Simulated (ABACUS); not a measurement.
Band-structure run, with input and output: Sn

- system: Sn (I4₁/amd, 2 atoms in the cell)
- method: Kohn-Sham DFT of a periodic cell, PBE, SPMS ONCV 1.0 PBE, no spin polarisation (ABACUS 3.10.1)

The structure derives from a Materials Project entry. It belongs to a series of runs on one base structure; here: bands on the converged density.

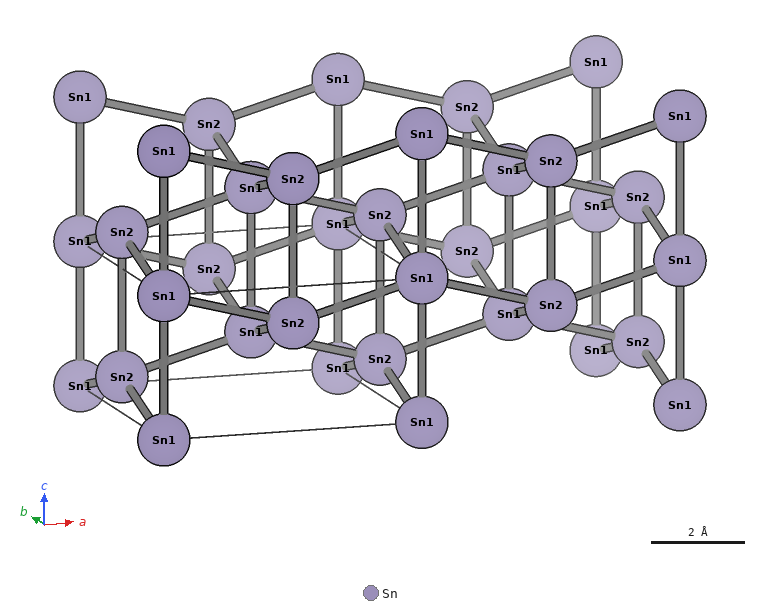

Fig. 1: The input geometry (ball-and-stick view of the cell 2 times as large as that of the calculation, set on its symmetry axes, repeated 2 × 1 × 2, seen slightly off an axis; atoms are numbered from 1 in the order of the input).

The input
```
INPUT_PARAMETERS
suffix              Sn
calculation         nscf
basis_type          lcao
pseudo_dir          ./
orbital_dir         ./
symmetry            -1
dft_functional      pbe
ecutwfc             100.0
pseudo_rcut         10
nspin               1
nbands              24
ks_solver           genelpa
smearing_method     fd
smearing_sigma      0.00367493
scf_thr             1e-07
scf_nmax            100
mixing_type         broyden
mixing_beta         0.7
init_chg            file
out_band            1
```

File STRU
```
ATOMIC_SPECIES
Sn 118.7100 50_Sn_14_2.5_3.0_pbe_n_v1.0.upf

NUMERICAL_ORBITAL
Sn_confined-atom_8au_2s2p2d.orb

LATTICE_CONSTANT
1.8897261246

LATTICE_VECTORS
-2.9401404553 2.9401404553 1.5993019889
2.9401404553 -2.9401404553 1.5993019889
2.9401404553 2.9401404553 -1.5993019889

ATOMIC_POSITIONS
Direct

Sn
0.0
2
0.0000000000 0.0000000000 0.0000000000 1 1 1
0.7500000000 0.2500000000 0.5000000000 1 1 1
```

File KPT
```
K_POINTS
11
Line
0.00000000 0.00000000 0.00000000 10 // G
0.00000000 0.00000000 0.50000000 10 // X
-0.50000000 0.50000000 0.50000000 10 // M
0.00000000 0.00000000 0.00000000 10 // G
0.32397157 0.32397157 -0.32397157 10 // Z
0.25000000 0.25000000 0.25000000 10 // P
0.00000000 0.50000000 0.00000000 10 // N
-0.32397157 0.67602843 0.32397157 10 // Z1
-0.50000000 0.50000000 0.50000000 1 // M
0.00000000 0.00000000 0.50000000 10 // X
0.25000000 0.25000000 0.25000000 1 // P
```

Machine: 4 threads of AMD EPYC (Zen 5), 16 GiB of memory available, shared host.

Launched with:
```bash
OMP_NUM_THREADS=1 mpirun -np 4 abacus > log
```

What the program printed
```
ABACUS v3.10.1

               Atomic-orbital Based Ab-initio Computation at UStc

 ------------------------------------------------------------------------------------

 READING GENERAL INFORMATION
                           global_out_dir = OUT.Sn/
                           global_in_card = INPUT
                               pseudo_dir = ./
                              orbital_dir = ./
                                    DSIZE = 4
                                    GSIZE = 1

 READING UNITCELL INFORMATION
                                    ntype = 1
                  lattice constant (Bohr) = 1.88973
              lattice constant (Angstrom) = 1

 READING ATOM TYPE 1
                               atom label = Sn
                      L=0, number of zeta = 2
                      L=1, number of zeta = 2
                      L=2, number of zeta = 2
             number of atom for this type = 2

                        TOTAL ATOM NUMBER = 2
DIRECT COORDINATES
    atom                   x                   y                   z     mag                  vx                  vy                  vz
taud_Sn1            0.0000000000        0.0000000000        0.0000000000  0.0000        0.0000000000        0.0000000000        0.0000000000
taud_Sn2            0.7500000000        0.2500000000        0.5000000000  0.0000        0.0000000000        0.0000000000        0.0000000000

                          Volume (Bohr^3) = 373.184
                             Volume (A^3) = 55.3001

 Lattice vectors: (Cartesian coordinate: in unit of a_0)
             -2.94014            +2.94014             +1.5993
             +2.94014            -2.94014             +1.5993
             +2.94014            +2.94014             -1.5993
 Reciprocal vectors: (Cartesian coordinate: in unit of 2 pi/a_0)
                   +0            +0.17006           +0.312636
             +0.17006                  +0           +0.312636
             +0.17006            +0.17006                  +0
 The esolver type has been set to : ksdft_lcao

                PAO radial cut off (Bohr) = 10

 Read in pseudopotential file is 50_Sn_14_2.5_3.0_pbe_n_v1.0.upf
                     pseudopotential type = NC
          exchange-correlation functional = PBE
                 nonlocal core correction = 1
                        valence electrons = 14
                                     lmax = 2
                           number of zeta = 3
                     number of projectors = 6
                           L of projector = 0
                           L of projector = 0
                           L of projector = 1
                           L of projector = 1
                           L of projector = 2
                           L of projector = 2
     initial pseudo atomic orbital number = 18

 SETUP THE ELECTRONS NUMBER
            electron number of element Sn = 14
      total electron number of element Sn = 28
            AUTOSET number of electrons:  = 28
                           occupied bands = 14
                                   NLOCAL = 36
                                   NBANDS = 24
                                   NBANDS = 24
                                   NLOCAL = 36

%%%%%%%%%%%%%%%%%%%%%%%%%%%%%%%%%%%%%%%%%%%%%%%%%%%%%%%%%%%%%%%%%%%%%%%%%%%%%%%%%%%%%%%%%%%%%%%%%%%%%%%%%%
 Warning: the number of valence electrons in pseudopotential > 4 for Sn: [Kr] 4d10 5s2 5p2
 Pseudopotentials with additional electrons can yield (more) accurate outcomes, but may be less efficient.
 If you're confident that your chosen pseudopotential is appropriate, you can safely ignore this warning.
%%%%%%%%%%%%%%%%%%%%%%%%%%%%%%%%%%%%%%%%%%%%%%%%%%%%%%%%%%%%%%%%%%%%%%%%%%%%%%%%%%%%%%%%%%%%%%%%%%%%%%%%%%

 SETUP THE PLANE WAVE BASIS
 energy cutoff for charge/potential (unit:Ry) = 400
            fft grid for charge/potential = [ 54, 54, 54 ]
                        fft grid division = [ 2, 2, 2 ]
        big fft grid for charge/potential = [ 27, 27, 27 ]
                                     nbxx = 5103
                                     nrxx = 40824

 SETUP PLANE WAVES FOR CHARGE/POTENTIAL
                    number of plane waves = 50363
                         number of sticks = 1513

 PARALLEL PW FOR CHARGE/POTENTIAL
     PROC   COLUMNS(POT)             PW
        1            378          12590
        2            378          12591
        3            378          12591
        4            379          12591
 --------------- sum -------------------
        4           1513          50363
                            number of |g| = 2546
                                  max |g| = 36.1723
                                  min |g| = 0

----------- Double Check Mixing Parameters Begin ------------
mixing_type: broyden
mixing_beta: 0.7
mixing_gg0: 1
mixing_gg0_min: 0.1
mixing_ndim: 8
----------- Double Check Mixing Parameters End ------------

 SETUP K-POINTS
                                    nspin = 1
                                   nkstot = 92
K-POINTS DIRECT COORDINATES
 KPOINTS    DIRECT_X    DIRECT_Y    DIRECT_Z  WEIGHT
       1  0.00000000  0.00000000  0.00000000  1.0000
       2  0.00000000  0.00000000  0.05000000  1.0000
       3  0.00000000  0.00000000  0.10000000  1.0000
       4  0.00000000  0.00000000  0.15000000  1.0000
       5  0.00000000  0.00000000  0.20000000  1.0000
       6  0.00000000  0.00000000  0.25000000  1.0000
       7  0.00000000  0.00000000  0.30000000  1.0000
       8  0.00000000  0.00000000  0.35000000  1.0000
       9  0.00000000  0.00000000  0.40000000  1.0000
      10  0.00000000  0.00000000  0.45000000  1.0000
      11  0.00000000  0.00000000  0.50000000  1.0000
      12 -0.05000000  0.05000000  0.50000000  1.0000
      13 -0.10000000  0.10000000  0.50000000  1.0000
      14 -0.15000000  0.15000000  0.50000000  1.0000
      15 -0.20000000  0.20000000  0.50000000  1.0000
      16 -0.25000000  0.25000000  0.50000000  1.0000
      17 -0.30000000  0.30000000  0.50000000  1.0000
      18 -0.35000000  0.35000000  0.50000000  1.0000
      19 -0.40000000  0.40000000  0.50000000  1.0000
      20 -0.45000000  0.45000000  0.50000000  1.0000
      21 -0.50000000  0.50000000  0.50000000  1.0000
      22 -0.45000000  0.45000000  0.45000000  1.0000
      23 -0.40000000  0.40000000  0.40000000  1.0000
      24 -0.35000000  0.35000000  0.35000000  1.0000
      25 -0.30000000  0.30000000  0.30000000  1.0000
      26 -0.25000000  0.25000000  0.25000000  1.0000
      27 -0.20000000  0.20000000  0.20000000  1.0000
      28 -0.15000000  0.15000000  0.15000000  1.0000
      29 -0.10000000  0.10000000  0.10000000  1.0000
      30 -0.05000000  0.05000000  0.05000000  1.0000
[... 62 further k points ...]

           k-point number in this process = 92
       minimum distributed K point number = 92

[... K-POINTS CARTESIAN COORDINATES: 92 rows ...]

[... K-POINTS DIRECT COORDINATES: 92 rows ...]

 SETUP PLANE WAVES FOR WAVE FUNCTIONS
     energy cutoff for wavefunc (unit:Ry) = 100
              fft grid for wave functions = [ 54, 54, 54 ]
                    number of plane waves = 7715
                         number of sticks = 437

 PARALLEL PW FOR WAVE FUNCTIONS
     PROC   COLUMNS(POT)             PW
        1            109           1928
        2            109           1928
        3            110           1929
        4            109           1930
 --------------- sum -------------------
        4            437           7715

 SET NONLOCAL PSEUDOPOTENTIAL PROJECTORS
 max number of nonlocal projetors among all species is 6

 -------------------------------------------
 NONSELF-CONSISTENT
 -------------------------------------------

 SETUP SEARCHING RADIUS FOR PROGRAM TO SEARCH ADJACENT ATOMS
                  longest orb rcut (Bohr) = 8
   longest nonlocal projector rcut (Bohr) = 3.06
                     search radius (Bohr) = 22.1
              searching radius is (Bohr)) = 22.1
         searching radius unit is (Bohr)) = 1.89
                         PeriodicBoundary = 1
                        Radius(unit:lat0) = 11.7
                                   glayer = [ 6, 6, 4 ]
                             glayer_minus = [ 5, 5, 3 ]

Find the coordinate range of the input atom(unit:lat0).
                                  min_tau = [ -38.2, -38.2, -20.8 ]
                                  max_tau = [ 38.2, 41.2, 21.6 ]
                                BoxNumber = [ 11, 11, 7 ]

 SETUP EXTENDED REAL SPACE GRID FOR GRID INTEGRATION
                          real space grid = [ 54, 54, 54 ]
                 big cell numbers in grid = [ 27, 27, 27 ]
             meshcell numbers in big cell = [ 2, 2, 2 ]
                        extended fft grid = [ 41, 41, 28 ]
                dimension of extened grid = [ 110, 110, 84 ]
                            UnitCellTotal = 125
              Atom number in sub-FFT-grid = 2
    Local orbitals number in sub-FFT-grid = 36
                                ParaV.nnr = 18306
                                 init_chg = file
 try to read charge from file
 Read in the charge density: OUT.Sn//Sn-CHARGE-DENSITY.restart

 LCAO ALGORITHM --------------- ION=   1  ELEC=   1--------------------------------
[... levels at 92 k points of this process ...]

 Density error is 0.00000000000
----------------------------------------------------------
     Energy           Rydberg                 eV
----------------------------------------------------------
 E_KohnSham     -282.4136209026      -3842.4344370872
 E_KS(sigma->0) -282.4134656177      -3842.4323243277
 E_Harris       -282.4136209026      -3842.4344370872
 E_band         -9.6698521656        -131.5650882700
 E_one_elec     -64.8736853617       -882.6517711779
 E_Hartree      49.7676082855        677.1230485142
 E_xc           -71.2319153580       -969.1599283224
 E_Ewald        -196.0753178986      -2667.7415605822
 E_entropy(-TS) -0.0003105698        -0.0042255189
 E_descf        0.0000000000         0.0000000000
 E_exx          0.0000000000         0.0000000000
 E_Fermi        0.8578260740         11.6713224992
----------------------------------------------------------

 charge density convergence is achieved
 final etot is -3842.4344371 eV
 EFERMI = 11.671322499 eV

 STATE ENERGY(eV) AND OCCUPATIONS    NSPIN == 1
 1/92 kpoint (Cartesian) = 0.0000 0.0000 0.0000 (1587 pws)
       1       -9.71743      0.0217391
       2       -9.62137      0.0217391
       3       -9.59016      0.0217391
       4       -9.56894      0.0217391
       5       -9.42892      0.0217391
       6       -9.42892      0.0217391
       7       -9.41850      0.0217391
       8       -9.41850      0.0217391
       9       -9.34855      0.0217391
      10       -9.25274      0.0217391
      11       0.999881      0.0217391
      12        8.28977      0.0217391
      13        10.1124      0.0217391
      14        10.1124      0.0217391
      15        15.0766    5.74875e-32
      16        18.5380    4.94673e-62
      17        18.5380    4.94673e-62
      18        18.9066    3.10509e-65
      19        18.9721    8.37913e-66
      20        21.9444        0.00000
      21        22.6350        0.00000
      22        23.3640        0.00000
      23        23.7557        0.00000
      24        24.1447        0.00000

 2/92 kpoint (Cartesian) = 0.0085030 0.0085030 0.0000 (1588 pws)
       1       -9.71542      0.0217391
       2       -9.62173      0.0217391
       3       -9.58853      0.0217391
       4       -9.57023      0.0217391
       5       -9.42996      0.0217391
       6       -9.42780      0.0217391
       7       -9.41799      0.0217391
       8       -9.41783      0.0217391
       9       -9.34967      0.0217391
      10       -9.25463      0.0217391
      11        1.02199      0.0217391
      12        8.08542      0.0217391
      13        10.1377      0.0217391
      14        10.2722      0.0217391
      15        15.1915    5.77102e-33
      16        18.1756    6.94225e-59
      17        18.3944    8.73100e-61
      18        18.9510    1.27839e-65
      19        19.0945    7.24472e-67
      20        22.1292        0.00000
      21        22.6748        0.00000
      22        23.2084        0.00000
      23        23.8025        0.00000
      24        24.2174        0.00000

 3/92 kpoint (Cartesian) = 0.017006 0.017006 0.0000 (1582 pws)
       1       -9.70945      0.0217391
       2       -9.62273      0.0217391
       3       -9.58374      0.0217391
       4       -9.57387      0.0217391
       5       -9.43311      0.0217391
       6       -9.42464      0.0217391
       7       -9.41655      0.0217391
       8       -9.41581      0.0217391
       9       -9.35300      0.0217391
      10       -9.26017      0.0217391
      11        1.08836      0.0217391
      12        7.61455      0.0217391
      13        10.2139      0.0217391
      14        10.6140      0.0217391
      15        15.5313    6.44951e-36
      16        17.5747    1.15231e-53
      17        18.0116    1.84676e-57
      18        18.8918    4.17492e-65
      19        19.2270    5.12001e-68
      20        22.6225        0.00000
      21        22.6811        0.00000
      22        22.9464        0.00000
      23        24.0413        0.00000
      24        24.4306        0.00000

 4/92 kpoint (Cartesian) = 0.025509 0.025509 0.0000 (1587 pws)
       1       -9.69964      0.0217391
       2       -9.62418      0.0217391
       3       -9.57983      0.0217391
       4       -9.57542      0.0217391
       5       -9.43855      0.0217391
       6       -9.41996      0.0217391
       7       -9.41452      0.0217391
       8       -9.41250      0.0217391
       9       -9.35840      0.0217391
      10       -9.26896      0.0217391
      11        1.19903      0.0217391
      12        7.04157      0.0217391
      13        10.3414      0.0217391
      14        10.9881      0.0217391
      15        16.0795    1.11828e-40
      16        16.9125    6.50137e-48
      17        17.4833    7.15928e-53
      18        18.8051    2.36500e-64
      19        19.2300    4.82266e-68
      20        22.5611        0.00000
      21        22.6933        0.00000
      22        23.3065        0.00000
      23        24.5292        0.00000
      24        24.7723        0.00000

 5/92 kpoint (Cartesian) = 0.034012 0.034012 0.0000 (1588 pws)
       1       -9.68623      0.0217391
       2       -9.62579      0.0217391
       3       -9.58635      0.0217391
       4       -9.56494      0.0217391
       5       -9.44652      0.0217391
       6       -9.41443      0.0217391
       7       -9.41250      0.0217391
       8       -9.40796      0.0217391
       9       -9.36553      0.0217391
      10       -9.28035      0.0217391
      11        1.35403      0.0217391
      12        6.43768      0.0217391
      13        10.5201      0.0217391
      14        11.3488      0.0217049
      15        16.2345    5.03440e-42
      16        16.8076    5.29487e-47
      17        16.8883    1.05371e-47
      18        18.7035    1.80460e-63
      19        19.1386    3.00102e-67
      20        22.3766        0.00000
      21        22.4655        0.00000
      22        24.0893        0.00000
      23        25.1618        0.00000
      24        25.2276        0.00000

 6/92 kpoint (Cartesian) = 0.042515 0.042515 0.0000 (1584 pws)
       1       -9.66951      0.0217391
       2       -9.62725      0.0217391
       3       -9.59362      0.0217391
       4       -9.55180      0.0217391
       5       -9.45731      0.0217391
       6       -9.41155      0.0217391
       7       -9.40865      0.0217391
       8       -9.40228      0.0217391
       9       -9.37361      0.0217391
      10       -9.29352      0.0217391
      11        1.55328      0.0217391
      12        5.83384      0.0217391
      13        10.7498      0.0217391
      14        11.6952     0.00832397
      15        15.5627    3.44602e-36
      16        16.2769    2.15705e-42
      17        17.6816    1.35779e-54
      18        18.5988    1.46651e-62
      19        18.9880    6.10337e-66
      20        22.1849        0.00000
      21        22.2690        0.00000
      22        24.9199        0.00000
      23        25.7832        0.00000
      24        25.8268        0.00000

[... levels at 86 further k points ...]

 --------------------------------------------
 !FINAL_ETOT_IS -3842.434437087171 eV
 --------------------------------------------

 Output bands in file: OUT.Sn/BANDS_1.dat
```

Standard output
```
ABACUS v3.10.1

               Atomic-orbital Based Ab-initio Computation at UStc

%%%%%%%%%%%%%%%%%%%%%%%%%%%%%%%%%%%%%%%%%%%%%%%%%%%%%%%%%%%%%%%%%%%%%%%%%%%%%%%%%%%%%%%%%%%%%%%%%%%%%%%%%
 Warning: the number of valence electrons in pseudopotential > 4 for Sn: [Kr] 4d10 5s2 5p2
 Pseudopotentials with additional electrons can yield (more) accurate outcomes, but may be less efficient.
 If you're confident that your chosen pseudopotential is appropriate, you can safely ignore this warning.
%%%%%%%%%%%%%%%%%%%%%%%%%%%%%%%%%%%%%%%%%%%%%%%%%%%%%%%%%%%%%%%%%%%%%%%%%%%%%%%%%%%%%%%%%%%%%%%%%%%%%%%%%

 UNIFORM GRID DIM        : 54 * 54 * 54
 UNIFORM GRID DIM(BIG)   : 27 * 27 * 27
 ---------------------------------------------------------
 ---------------------------------------------------------
 SPIN    KPOINTS         PROCESSORS  THREADS     NBASE
 1       92              4           4           36
 ---------------------------------------------------------
 Use Systematically Improvable Atomic bases
 ---------------------------------------------------------
 ELEMENT ORBITALS        NBASE       NATOM       XC
 Sn      2s2p2d-8au      18          2
 ---------------------------------------------------------
 Initial plane wave basis and FFT box
 ---------------------------------------------------------
 -------------------------------------------
 NONSELF-CONSISTENT :
 -------------------------------------------
 START CHARGE      : file
 ITER       ETOT/eV          EDIFF/eV         DRHO     TIME/s
 GE1     -3.84243444e+03   0.00000000e+00   0.0000e+00   0.26
```

Results in brief

| quantity | value |
| --- | --- |
| outcome | converged |
| space group (tolerance 0.01 Å) | I4₁/amd (141) |
| electrons treated | 28 |
| Fermi energy of the self-consistent step | 12.019 eV |
| wall time | 0.62 s (CPU time 2.3 s) |
| peak memory | 0.4 GiB |

Points of doubt noted for this run: home made orbitals.
